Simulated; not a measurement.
**Ta: single-point calculation**

Ta (C2/m, 4 atoms in the cell), computed with DFT PBE, scalar-relativistic, plane waves, PAW, PAW set soft_1, no spin polarisation.

The structure derives from an entry of the Crystallography Open Database. Figures and captions count atoms from 1; the log counts them from 0 in places.

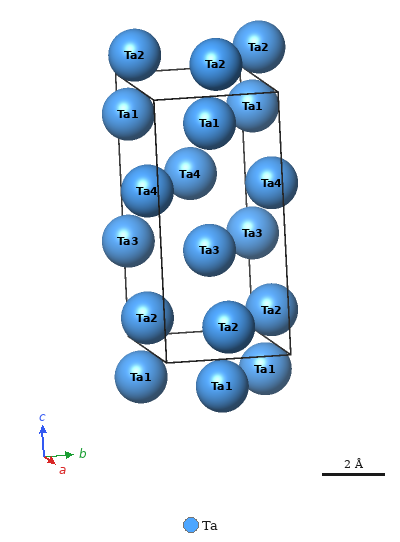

**Figure 1.** The structure as given in the input (spheres-only view of the cell 2 times as large as that of the calculation, set on its symmetry axes, seen slightly off an axis; atoms are numbered from 1 in the order of the input). An atom can appear more than once, as a periodic image.

**The input**
```yaml
crystal:
  lattice:
    - [-2.1115483479, -2.1115483479, 0.0]
    - [2.1115483479, -2.1115483479, 0.0]
    - [0.0, -1.4076988986, 8.4461933917]
  atoms:
    - { symbol: Ta, position: [-0.2916666667, -0.2916666667, 0.875] }
    - { symbol: Ta, position: [0.4583333333, 0.4583333333, 0.125] }
    - { symbol: Ta, position: [-0.125, -0.125, 0.375] }
    - { symbol: Ta, position: [0.2916666667, 0.2916666667, 0.625] }
basis:
  ecutwfc: 420
kpoints:
  mp_grid: { grid: [15, 15, 5] }
hamiltonian:
  xc: pbe
  pseudopotentials: { kind: paw, paw: { folder: soft_1 } }
scf:
  occupations: { method: gaussian, width: 0.15 }
output:
  forces: true
  stress: true
  eigenvalues: true
  write_density: true
  write_potential: true
  elf: true
  volumetric_format: npy
```

Command:
```bash
dft run input.yaml --threads 2 --pin off --max-ram 4096MiB --backend cpu --events-out ev --progress --plain --runs-dir out
```

**Output**
```
Engine: dft, aarch64-unknown-linux-gnu
Pseudopotentials: kind: paw
Pseudopotential: Ta, paw, valence charge 13, recommended cutoff 420 eV (normal), [file]
Functional definition: PBE
  parameter kappa = 0.804
  parameter beta = 0.06672455060314922
  exchange = pbe_x(kappa = kappa, mu = beta*pi^2/3)
  correlation = pbe_c(beta = beta)
Crystal: 4 atoms, lattice volume = 75.317 Å³
Basis set: ecut = 420 eV, 1425 PW (Γ), exchange–correlation on 40×40×120 points (8 copies of the dense FFT grid, shifted against one another)
Bands: 32, of which v1, the nominal top of the filled ones, is band 26 counted from 1 (25 counted from 0)
Symmetry: 4 space group operations
Space group: C2/m (ITA 12), of the structure as read, at distance tolerance 4.2e-5 Å
k-points: 304 of 1125
Non-local potential: Ta, projectors of the file, l = 0: 3, l = 1: 2, l = 2: 2, l = 3: 1
PAW form: soft (Blöchl's): semilocal exchange-correlation on the pseudo side does not see the compensation charge
PAW one-centre angular grid: Ta, 590 points (default); XC on 64 Gauss nodes
Initial density: superposition of atomic densities (chi_scale 0.1, normalization cell)
Initial wavefunctions: pseudopotential atomic-orbital guess
Functional: x = pbe(κ = 0.804, μ = 0.2195149727645171), c = pbe(β = 0.06672455060314922)
SCF iter   1: F=—  HF=-39730.935813 eV  |F-HF|=—  |Δ(HF+E_count)|=         —  Δρ=5.24e-2  dr2=4.07e0  ethr=3.10e-3  ⟨swp⟩=4.1  Hψ=32544  notcnv=0
preconditioner: auto → Kerker (q_TF=auto, 2.565 Å⁻¹)  [metal: Δε(μ)=0.002 eV  Ē_g=4.161 eV  σ=0.150 eV  W_gap=0.01  n_scr=22 (ndim 8)  ℏωp=19.1 eV  f_vac=0.000  D(μ)=3.62/eV (n_scr^D=30)]
SCF iter   2: F=—  HF=-39730.403850 eV  |F-HF|=—  |Δ(HF+E_count)|=   5.32e-1  Δρ=2.77e-2  dr2=5.18e-1  ethr=3.10e-3  ⟨swp⟩=2.0  Hψ=13658  notcnv=0  defer=203
SCF iter   3: F=—  HF=-39730.266636 eV  |F-HF|=—  |Δ(HF+E_count)|=   1.37e-1  Δρ=1.08e-2  dr2=7.78e-2  ethr=9.95e-4  ⟨swp⟩=3.0  Hψ=17757  notcnv=0  defer=203
SCF iter   4: F=—  HF=-39730.250025 eV  |F-HF|=—  |Δ(HF+E_count)|=   1.66e-2  Δρ=1.14e-3  dr2=2.05e-3  ethr=1.50e-4  ⟨swp⟩=3.0  Hψ=17510  notcnv=0  defer=203
SCF iter   5: F=—  HF=-39730.249893 eV  |F-HF|=—  |Δ(HF+E_count)|=   1.32e-4  Δρ=2.06e-4  dr2=1.05e-4  ethr=3.94e-6  ⟨swp⟩=1.0  Hψ=9541  notcnv=0  defer=203
SCF iter   6: F=—  HF=-39730.249881 eV  |F-HF|=—  |Δ(HF+E_count)|=   1.26e-5  Δρ=5.38e-5  dr2=4.91e-6  ethr=2.01e-7  ⟨swp⟩=1.2  Hψ=9615  notcnv=0  defer=202
SCF iter   7: F=—  HF=-39730.249889 eV  |F-HF|=—  |Δ(HF+E_count)|=   8.39e-6  Δρ=1.06e-5  dr2=6.98e-8  ethr=1.92e-10  ⟨swp⟩=10.9  Hψ=69620  notcnv=0
SCF iter   8: F=-39730.249889 eV  HF=-39730.249889 eV  |F-HF|=2.55e-10  |Δ(HF+E_count)|=   1.45e-8  Δρ=2.23e-6  dr2=2.84e-9  ethr=1.34e-10  ⟨swp⟩=6.0  Hψ=54055  notcnv=0
SCF 1 converged in 8 iterations: F = -39730.249889 eV  dr2 = 2.84e-9
  greatest PAW one-centre occupation: 0.999 electrons in one spin orbital (limit 2), on the Ta atom at site 3 (counted from 0), in its partial waves of l = 0
```

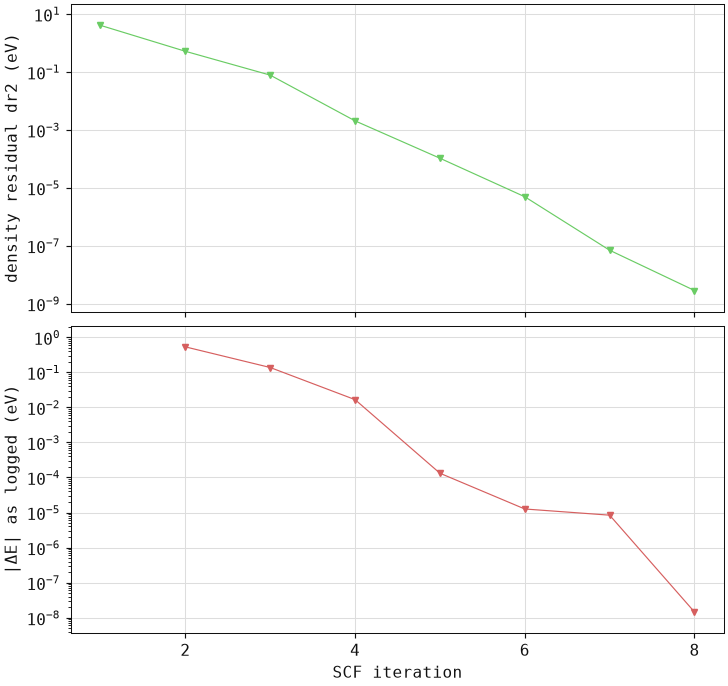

**Figure 2.** Convergence of the self-consistent field: density residual dr2 and size of the energy change against the SCF iteration. The residual falls at every step.

```
SCF converged after 8 iterations
Free energy (F): -39730.249889 eV
Harris-Foulkes:  -39730.249889 eV  (|F-HF|=2.55e-10)
Internal energy: -39730.200049 eV  (E = F + TS)
E sigma→0 (E₀):  -39730.224969 eV
Entropy (-TS):   -0.049840 eV (-12.460 meV/atom)
Fermi energy:    17.839511 eV
--- Per-component energies (eV) ---
  E_band       = -472.276657
  E_kinetic    = 1576.909838
  E_local      = -2398.165591  (includes V_loc(G=0)·N_el)
  E_nonlocal   = -43.504804
  E_hartree    = 869.511710
  E_xc         = -1284.851685
  E_vxc        = -934.307617  (∫ρ·V_xc dr)
  E_paw        = -33218.792557  (= ΣΔE_a)
  E_vpaw       = -412.232538  (= ΣTr[D̂ρ^β])
  E_aug_tail   = 0.000375  (compensation charges beyond the density's cutoff)
  E_ewald      = -5231.307337
  E_smearing   = -0.049840  (= −TS)
  E_closure    = 0.000000  (closes the sum)
  Σ components = -39730.249889   (vs F -39730.249889, Δ=0.00e0)
--- Forces (eV/Å), atoms counted from 1 ---
  atom   1  Ta     0.00000000    -2.76700590    -3.79314691
  atom   2  Ta     0.00000000     2.76700590     3.79314691
  atom   3  Ta     0.00000000    -0.29710795    -0.02000032
  atom   4  Ta     0.00000000     0.29710795     0.02000032
  max |Σ_I F_I| component: 4.44e-16 eV/Å
--- Stress (GPa, compression-positive) ---
       -4.228800       0.000000       0.000000
        0.000000      -0.716282       9.360595
        0.000000       9.360595      23.723037
  P = ⅓ Tr σ = 6.2593 GPa (62.593 kbar)
--- Band table (eV; the first three rows and the last of 304) ---
  k-point 0: bands = ["-49.7989", "-49.7393", "-49.5515", "-49.1337", "-17.5641", "-16.4659", "-16.1033", "-16.1030", "-16.0953", "-15.9545", "-15.9482", "-15.7557", "-15.7290", "-15.4535", "-15.4101", "-14.5820", "9.9111", "12.5033", "12.6038", "13.8769", "14.8008", "15.2138", "16.5965", "17.1928", "17.4958", "18.1120", "18.8473", "18.8858", "19.2190", "19.9254", "20.7508", "21.0561"]
  k-point 1: bands = ["-49.7982", "-49.7403", "-49.5511", "-49.1337", "-17.5609", "-16.4944", "-16.1074", "-16.1007", "-16.0679", "-15.9452", "-15.9385", "-15.7683", "-15.7360", "-15.4503", "-15.4084", "-14.5868", "10.0433", "11.8070", "13.1026", "13.9352", "14.7301", "15.3550", "16.4829", "17.3979", "17.5032", "18.0644", "18.7172", "19.0950", "19.5205", "19.6025", "20.6624", "21.0527"]
  k-point 2: bands = ["-49.7971", "-49.7419", "-49.5506", "-49.1338", "-17.5555", "-16.5338", "-16.1132", "-16.1072", "-16.0171", "-15.9298", "-15.9217", "-15.7928", "-15.7482", "-15.4454", "-15.4058", "-14.5947", "10.4134", "11.0873", "13.2958", "14.0872", "14.6546", "15.5896", "16.2700", "17.4744", "17.6799", "18.1631", "18.6710", "19.1538", "19.7000", "19.9162", "20.2300", "20.7423"]
  k-point 303: bands = ["-49.7097", "-49.7090", "-49.4892", "-49.0840", "-17.4444", "-16.6579", "-16.6432", "-16.4644", "-16.3667", "-16.2460", "-16.1938", "-16.1548", "-16.1452", "-15.7995", "-15.7900", "-14.6022", "13.7262", "14.0117", "14.3014", "14.5060", "14.7426", "15.3059", "15.4099", "16.3461", "17.5142", "18.5508", "19.0107", "19.5792", "20.6969", "21.4465", "22.2268", "23.9165"]
```

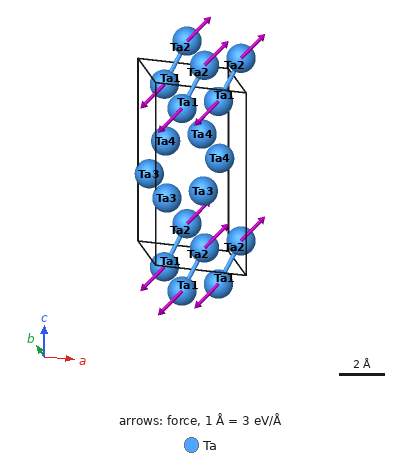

**Figure 3.** Forces on the atoms as pink arrows (ball-and-stick view of the cell 2 times as large as that of the calculation, set on its symmetry axes, seen slightly off an axis; atoms are numbered from 1 in the order of the input); the smallest are left out. The largest act on Ta1, Ta2 (4.70 eV/Å). The geometry is not a stationary point of this energy.

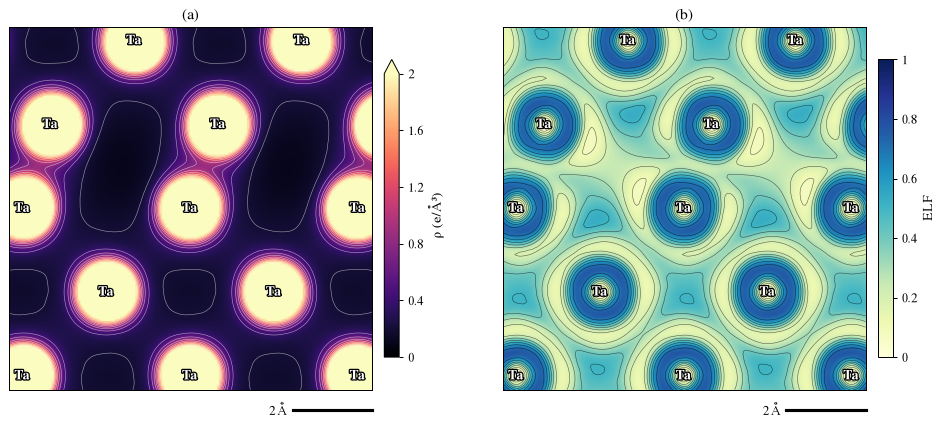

**Figure 4.** (a) valence pseudo-density; (b) electron localisation function on the (010) plane of the conventional cell. Atoms in the plane: Ta. Ta–Ta (2.23 Å): ρ at the midpoint is about 0.87 e/Å³; the ELF is about 0.25 at the midpoint (no shared electron pair). Away from the nuclei the density in this plane falls to 0.11 e/Å³ at its lowest. The strong features right at Ta lie inside the PAW spheres (semicore, d or f shells) and say nothing about bonding. Core electrons are frozen (PAW), so the fields are smoothed inside the atomic spheres.

**Key numbers**

```json
{"quantity": "outcome", "value": "converged"}
{"quantity": "space group (tolerance 0.01 Å)", "value": "C2/m (12)"}
{"quantity": "electrons treated", "value": "52"}
{"quantity": "free energy", "value": "−39730.2499 eV"}
{"quantity": "Fermi energy", "value": "17.840 eV"}
{"quantity": "gap on the k-point mesh", "value": "none (metallic)"}
{"quantity": "pressure", "value": "6.26 GPa"}
{"quantity": "largest force (length of the vector)", "value": "4.695 eV/Å"}
{"quantity": "hardware", "value": "2 threads of Arm Neoverse N1, 98 GiB of memory available, shared host"}
{"quantity": "wall time", "value": "48 s (CPU time 93 s)"}
{"quantity": "peak memory", "value": "0.69 GiB"}
```

**Notes**

Spin–orbit coupling is left out, which matters for Ta.
